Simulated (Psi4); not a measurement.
# C2H7N (dimethylamine): BHLYP/cc-pVDZ

What is the vertical singlet–triplet gap of C2H7N (dimethylamine) at BHLYP/cc-pVDZ? 

The calculation is run with Psi4 1.11.

1 further run of the same task is left out (set aside as unsound or not needed).

**What was measured.**

NIST CCCBDB quotes, for the gas: dipole moment 1.03 D.

How close the calculation comes is told below.

### Step 1. The structure to begin with

The species is C2H7N (10 atoms), meant as a singlet with charge 0. SMILES: `CNC`. Geometry: relaxed at PBE0-D4/def2-TZVP.

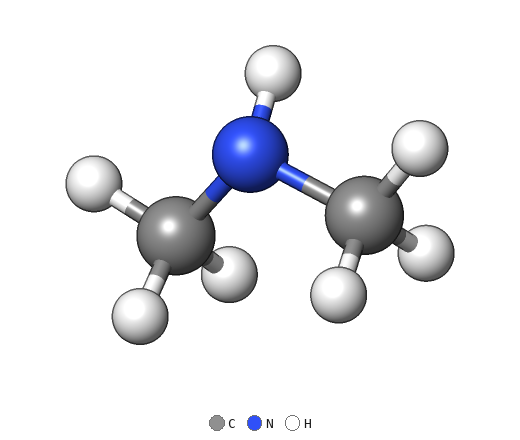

The structure, seen from a chosen angle (carbon grey, nitrogen blue, hydrogen white).

### Step 2. Energy and forces at BHLYP/cc-pVDZ

c2h7n.dat reads:

```
memory 1.6 GB

molecule geom {
  0 1
  C     -0.856700     0.407300    -0.748800
  N     -0.459900    -0.174400     0.512500
  C      0.945800    -0.503900     0.558500
  H     -1.910600     0.690500    -0.714000
  H     -0.740700    -0.334800    -1.544500
  H     -0.268400     1.295100    -1.038900
  H     -0.689100     0.456900     1.268600
  H      1.158300    -1.294800    -0.167100
  H      1.207400    -0.885700     1.547500
  H      1.613700     0.343700     0.326200
  symmetry c1
}

set {
  basis                cc-pVDZ
  puream               true
  e_convergence        1e-09
  d_convergence        1e-08
  scf_type             pk
  dft_radial_points    99
  dft_spherical_points 590
}

e_tot, wfn = gradient('bhhlyp', return_wfn=True)
oeprop(wfn, 'LOWDIN_CHARGES', 'DIPOLE', 'MULLIKEN_CHARGES')
```

On the command line:

```bash
$ psi4 -n 1 c2h7n.dat c2h7n.out
```

c2h7n.out:

```text
[...]
  Running in c1 symmetry.
[...]
  Nuclear repulsion =   84.520059176913307
[...]
  Multiplicity = 1
[...]
  Nalpha       = 13
  Nbeta        = 13
[...]
    Number of basis functions: 77
[...]
   @RKS iter   1:  -134.89057970168298   -3.42699e-01   7.61934e-03 DIIS/ADIIS
[...]
   @RKS iter  10:  -135.07587737005960   -8.32756e-12   8.23657e-09 DIIS
[...]
    Orbital Energies [Eh]
    ---------------------
    Doubly Occupied:
       1A    -14.782799     2A    -10.603846     3A    -10.603832
       4A     -1.018829     5A     -0.797995     6A     -0.715963
       7A     -0.558317     8A     -0.510181     9A     -0.498852
      10A     -0.445747    11A     -0.422796    12A     -0.419855
      13A     -0.277113
[...]
  @RKS Final Energy:  -135.07587737005960
   => Energetics <=
    Nuclear Repulsion Energy =             84.5200591769133069
    One-Electron Energy =                -348.2710802644852492
    Two-Electron Energy =                 139.2574646462773273
    DFT Exchange-Correlation Energy =     -10.5823209287649895
    Empirical Dispersion Energy =           0.0000000000000000
    VV10 Nonlocal Energy =                  0.0000000000000000
    Total Energy =                       -135.0758773700596009
[...]
  -Total Gradient:
     Atom            X                  Y                   Z
    ------   -----------------  -----------------  -----------------
       1       -0.000834996307     0.000167192650    -0.002007174907
       2        0.000368003798     0.000973605035     0.000173636835
       3        0.001814513045    -0.001191287273    -0.000168009038
       4        0.000857547048    -0.000279109191     0.000099153842
       5       -0.000018794137     0.000363361482     0.000741780268
       6        0.000024623553    -0.000543683639     0.000388531721
       7       -0.000854720825    -0.000171453066     0.001067176685
       8       -0.000404935786     0.000575648233     0.000500162367
       9       -0.000328618406     0.000307030937    -0.000716262904
      10       -0.000623159560    -0.000201521404    -0.000078402730
[...]
 Multipole Moments:
 ------------------------------------------------------------------------------------
     Multipole            Electronic (a.u.)      Nuclear  (a.u.)        Total (a.u.)
 ------------------------------------------------------------------------------------
 L = 1.  Multiply by 2.5417464519 to convert [e a0] to [Debye]
 Dipole X            :         -0.9430922            1.0762554            0.1331632
 Dipole Y            :         -0.4127893            0.7389930            0.3262037
 Dipole Z            :          1.0123058           -0.9685735            0.0437323
 Magnitude           :                                                    0.3550406
[...]
  Mulliken Charges: (a.u.)
   Center  Symbol    Alpha    Beta     Spin     Total
       1     C     2.97611  2.97611  0.00000  0.04777
       2     N     3.63841  3.63841  0.00000 -0.27683
       3     C     2.97613  2.97613  0.00000  0.04774
       4     H     0.48864  0.48864  0.00000  0.02272
       5     H     0.48607  0.48607  0.00000  0.02786
       6     H     0.50018  0.50018  0.00000 -0.00036
       7     H     0.45956  0.45956  0.00000  0.08088
       8     H     0.48607  0.48607  0.00000  0.02786
       9     H     0.48864  0.48864  0.00000  0.02273
      10     H     0.50018  0.50018  0.00000 -0.00036
[...]
```

Wall time 16 s (1 thread of Intel Xeon 6975P-C (Granite Rapids), shared host); peak memory 0.92 GiB.

### Step 3. The triplet: the energy at UBHLYP/cc-pVDZ

c2h7n.xyz reads:

```xyz
10
C2H7N
C     -0.856700     0.407300    -0.748800
N     -0.459900    -0.174400     0.512500
C      0.945800    -0.503900     0.558500
H     -1.910600     0.690500    -0.714000
H     -0.740700    -0.334800    -1.544500
H     -0.268400     1.295100    -1.038900
H     -0.689100     0.456900     1.268600
H      1.158300    -1.294800    -0.167100
H      1.207400    -0.885700     1.547500
H      1.613700     0.343700     0.326200
```

job.py reads:

```python
import psi4

psi4.set_memory('1600 MB')
psi4.set_num_threads(1)
psi4.core.set_output_file('output.dat', False)

with open('c2h7n.xyz') as f:
    atoms = ''.join(f.readlines()[2:])
mol = psi4.geometry('0 3\n' + atoms + 'symmetry c1')

options = {'basis': 'cc-pVDZ', 'reference': 'uks', 'puream': True, 'e_convergence': 1e-09, 'd_convergence': 1e-08, 'scf_type': 'pk', 'dft_radial_points': 99, 'dft_spherical_points': 590, 'maxiter': 200}
psi4.set_options(options)

energy_value = psi4.energy("bhhlyp")
print(f'total energy {energy_value:.8f} hartree = {energy_value * 27.211386:.5f} eV')
```

On the command line:

```bash
$ python job.py
```

output.dat:

```text
[...]
  Running in c1 symmetry.
[...]
  Nuclear repulsion =   84.520059176913307
[...]
  Multiplicity = 3
[...]
  Nalpha       = 14
  Nbeta        = 12
[...]
    Number of basis functions: 77
[...]
   @UKS iter   1:  -134.67194805335066   -1.24067e-01   6.59217e-03 ADIIS/DIIS
[...]
   @UKS iter  15:  -134.84039892538831   -9.94760e-12   6.23254e-09 DIIS
[...]
   @S^2 Observed:                2.006058789E+00
[...]
    Orbital Energies [Eh]
    ---------------------
    Alpha Occupied:
       1A    -14.932140     2A    -10.643037     3A    -10.643027
       4A     -1.133684     5A     -0.853404     6A     -0.781254
       7A     -0.639778     8A     -0.589911     9A     -0.576489
      10A     -0.488648    11A     -0.473065    12A     -0.462852
      13A     -0.420934    14A     -0.034008
    Alpha Virtual:
      15A      0.097596    16A      0.120094    17A      0.143095
      18A      0.148586    19A      0.178235    20A      0.185097
      21A      0.199191    22A      0.261063    23A      0.433545
      24A      0.468559    25A      0.475996    26A      0.487371
[...]
  @UKS Final Energy:  -134.84039892538831
   => Energetics <=
    Nuclear Repulsion Energy =             84.5200591769133069
    One-Electron Energy =                -346.5448218361017325
    Two-Electron Energy =                 137.7023203436622794
    DFT Exchange-Correlation Energy =     -10.5179566098621944
    Empirical Dispersion Energy =           0.0000000000000000
    VV10 Nonlocal Energy =                  0.0000000000000000
    Total Energy =                       -134.8403989253883140
[...]
 Multipole Moments:
 ------------------------------------------------------------------------------------
     Multipole            Electronic (a.u.)      Nuclear  (a.u.)        Total (a.u.)
 ------------------------------------------------------------------------------------
 L = 1.  Multiply by 2.5417464519 to convert [e a0] to [Debye]
 Dipole X            :         -0.6672762            1.0762554            0.4089792
 Dipole Y            :         -1.2759083            0.7389930           -0.5369153
 Dipole Z            :          0.0301786           -0.9685735           -0.9383949
 Magnitude           :                                                    1.1559096
[...]
```

The script printed:

```text
total energy -134.84039893 hartree = -3669.19414 eV
```

Wall time 26 s (1 thread of Intel Xeon 6975P-C (Granite Rapids), shared host); peak memory 0.92 GiB.

### Step 4. What came out

At BHLYP/cc-pVDZ:

```
                                        quantity          value
                           singlet: total energy  -135.07588 Eh
                          singlet: dipole moment         0.90 D
                            singlet: HOMO energy       -7.54 eV
                            singlet: LUMO energy        2.71 eV
                          singlet: HOMO–LUMO gap       10.25 eV
               singlet: largest force on an atom     0.112 eV/Å
                           triplet: total energy  -134.84040 Eh
                          triplet: dipole moment         2.94 D
     triplet: HOMO energy (highest over α and β)       -0.93 eV
                                   triplet: ⟨S²⟩          2.006
vertical energy of the triplet above the singlet       6.408 eV
```

**Reading.** At this shape the triplet lies 6.41 eV (618 kJ/mol) above the singlet. Mulliken charges (singlet) run from -0.28 on N2 to +0.08 on H7. At BHLYP/cc-pVDZ: The measured dipole moment is 1.03 D (NIST CCCBDB); the computed value is 0.13 D (12 %) too low.
